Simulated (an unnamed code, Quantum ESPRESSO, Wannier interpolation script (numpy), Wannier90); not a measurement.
# Fe4N: intrinsic Hall effects, part 4 of 4

Aim: the intrinsic anomalous Hall and Nernst conductivities of Fe4N, and how far they are converged.

Quantum ESPRESSO and Wannier90; PBE, plane waves, spinors with spin–orbit coupling; Wannier interpolation.

So far. Step 9 (Interpolation on dense meshes): On the meshes from coarse to fine the spin Hall component z:xy at 300 K reads -2, -19 and -22 (hbar/e) S/cm. The value is small, and the last step changes it by about 3.

### Step 10. Spin Hall conductivity by postw90

Level of this step: PBE plane-wave DFT on spinors with spin-orbit coupling, PseudoDojo norm-conserving fully relativistic potentials; Wannier interpolation, rigid bands, intrinsic parts; majority spin along the axis (Wannier90).

postw90 gives one component by its own formula, as a check of size and sign.

Contents of w.win:

```
(the same file with)
berry = true
berry_task = shc
shc_method = qiao
berry_kmesh = 20 20 20
shc_alpha = 1
shc_beta = 2
shc_gamma = 3
kubo_adpt_smr = false
kubo_smr_fixed_en_width = 0.1
fermi_energy_min = 18.1060
fermi_energy_max = 20.1060
fermi_energy_step = 0.1
```

The run is started by

```
> OMP_NUM_THREADS=1 mpirun -n 16 postw90.x w > shc.out
```

The log of the run:

```text
[excerpt: banners, tables of k-points and intermediate centres left out]
                                    SYSTEM
                                    ------
                              Lattice Vectors (Ang)
                    a_1     3.673673   0.000000   0.000000
                    a_2     0.000000   3.673673   0.000000
                    a_3     0.000000   0.000000   3.673673
                   Unit Cell Volume:      49.57943  (Ang^3)
                        Reciprocal-Space Vectors (Ang^-1)
                    b_1     1.710328   0.000000   0.000000
                    b_2     0.000000   1.710328   0.000000
                    b_3     0.000000   0.000000   1.710328
 *----------------------------------------------------------------------------*
 |   Site       Fractional Coordinate          Cartesian Coordinate (Ang)     |
 +----------------------------------------------------------------------------+
 | fe   1   0.00000   0.50000   0.50000   |    0.00000   1.83684   1.83684    |
 | fe   2   0.50000   0.50000   0.00000   |    1.83684   1.83684   0.00000    |
 | fe   3   0.50000   0.00000   0.50000   |    1.83684   0.00000   1.83684    |
 | fe   4   0.00000   0.00000   0.00000   |    0.00000   0.00000   0.00000    |
 | n    1   0.50000   0.50000   0.50000   |    1.83684   1.83684   1.83684    |
 *----------------------------------------------------------------------------*
 *-------------------------------- POSTW90 -----------------------------------*
 |  Number of Wannier Functions               :                80             |
 |  Number of electrons per state             :                 1             |
 |  Scissor shift applied to conduction bands :             0.000             |
 |  Number of valence bands                   :       not defined             |
[... cut ...]
 +----------------------------------------------------------------------------+
 | Completeness relation is fully satisfied [Eq. (B1), PRB 56, 12847 (1997)]  |
 +----------------------------------------------------------------------------+
 |                  b_k Vectors (Ang^-1) and Weights (Ang^2)                  |
 |                  ----------------------------------------                  |
 |            No.         b_k(x)      b_k(y)      b_k(z)        w_b           |
 |            ---        --------------------------------     --------        |
 +----------------------------------------------------------------------------+
 |                           b_k Directions (Ang^-1)                          |
 |                           -----------------------                          |
 |            No.           x           y           z                         |
 |            ---        --------------------------------                     |
 +----------------------------------------------------------------------------+
 Reading restart information from file w.chk :
 written on   at 22:52:08 ... done
 Reading overlaps from w.mmn in get_AA_R
 Reading spin matrices from w.spn in get_SS_R : Created
 Reading spin matrices from w.spn in get_SHC_R : Created
 Reading overlaps from w.mmn in get_SHC_R
 Properties calculated in module  b e r r y
   * Spin Hall Conductivity
     Qiao's SHC (Phys.Rev.B 98.214402)
     Fermi energy scan
 Calculation started
   k-points       wall      diff
 Interpolation grid: 20 20 20
 Using fixed smearing
       fixed smearing width    0.100 eV
 Output data files related to Spin Hall conductivity:
   * w-shc-fermiscan.dat
 All done: postw90 exiting
[key lines of the parts left out:]
|  Fermi energy     :      21 steps from   18.106 to   20.106 eV             |
```

Hardware: 16 MPI ranks of Arm Neoverse V2, shared host.

T = 0 K, mesh [20, 20, 20]. The spin Hall conductivity, z:xy by shift of the Fermi energy, zero at the Fermi energy typed for the model:

```
shift of the Fermi energy (eV)  spin Hall conductivity, z:xy ((hbar/e) S/cm)
                        -1.000                                            79
                        -0.900                                           206
                        -0.800                                          69.8
                        -0.700                                         -65.1
                        -0.600                                         -85.5
                        -0.500                                          -108
                        -0.400                                         -54.3
                        -0.300                                           -48
                        -0.200                                         -42.2
                        -0.100                                          -137
                         0.000                                         -34.8
                         0.100                                          -142
                         0.200                                          -110
                         0.300                                          -138
                         0.400                                         -93.2
                         0.500                                          -137
                         0.600                                           7.6
                         0.700                                         -99.8
                         0.800                                          -150
                         0.900                                          -156
                         1.000                                         -67.5
```

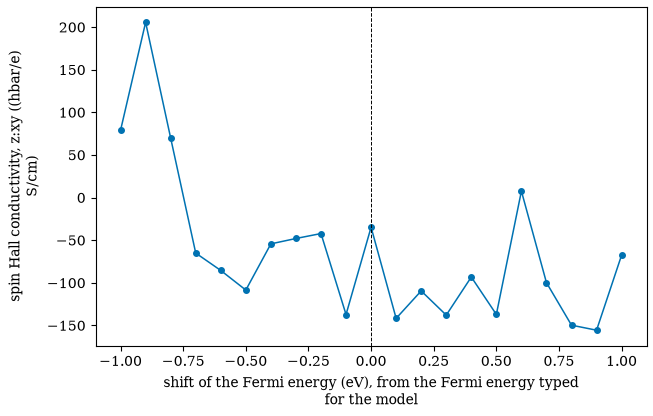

Spin Hall conductivity, z:xy, plotted against shift of the Fermi energy.

The scan is centred on the Fermi energy typed for the model. At zero temperature and on this coarse mesh it is a rough check: at zero shift it gives -34.8, and the dense sum at 300 K gave -22.5 for this component. The two also damp close pairs of states differently (0.1 and 0.02 eV), which matters where spin–orbit splittings are that small.

### Step 11. A check by hand

The volume an atom is 9.92 Å³, and its cube root, d = 2.15 Å, serves as a length scale. One conductance quantum over that length gives (e²/h)/d = 3.874×10⁻⁵ S / 2.15×10⁻⁸ cm = 1802 S/cm. The computed -1264 S/cm is -0.70 of that. For a sample with a resistivity of 50 μΩ cm (σ = 2×10⁴ S/cm, a value assumed for the example) the Hall angle would be -1264/20000 = -6.3 %.

### Step 12. Outcome

```yaml
state: ferromagnetic
anomalous_hall_conductivity_at_300_k_yz_zx_xy: 0, 0, -1264 S/cm
anomalous_nernst_conductivity_at_300_k: 0, 0, -2.5 A/(m K), in doubt
spin_hall_conductivity_z_xy_spin_current_field_at_300_k: -22 (hbar/e) S/cm
wannier_functions: 80, miss along the path 7.1 meV r.m.s. near the Fermi energy
```

At 300 K the intrinsic Hall conductivity along the spin axis is -1264 S/cm. The spin Hall conductivity z:xy is -22 (hbar/e) S/cm (in doubt, see below). In doubt: the Nernst value (not converged in the mesh) and the spin Hall value (on the coarsest mesh the averaging over the point group removed a part that isn't small against it). A shift of the Fermi energy by ±0.1 eV moves the largest component between -1532 and -883 S/cm, so doping, disorder or another functional can change it much. The curvature on the map reaches about 141 Å². The search found 1 touching points with a Chern number within 0.2 eV of the Fermi energy; their charges sum to +1, so the list is not whole. In the results only the spin Hall component with the spin along the moments is given; where spin–orbit splittings are small, it also hangs on the damping of close pairs (0.02 eV here). Only the intrinsic part is computed; wherever there are carriers, scattering adds side-jump and skew parts of either sign. The typed magnetic state was kept; it was not shown to be the lowest, and a real sample may order otherwise. The cell comes from a database of computed structures and need not be a phase that has been made.

[Logs and program files are shortened in this print: banners, set-up blocks, solver, clock and traceback lines can be left out without a mark of their own.]

[Logs are printed without paths, hosts, clocks, repeated set-up lines and the standing remarks that a program may print on its own settings, such as how far it seeks lower states.]

[Hosts, paths, dates, database ids (printed as entryN), source tags and the programs' standing remarks are cut or masked in the printed files.]

[Where a cell is said to come from a database of computed structures, the database is the Materials Project.]

[Lattice constants of own cells that a recipe calls measured were typed without a cited source.]

[This study's Quantum ESPRESSO runs used version 7.5.]
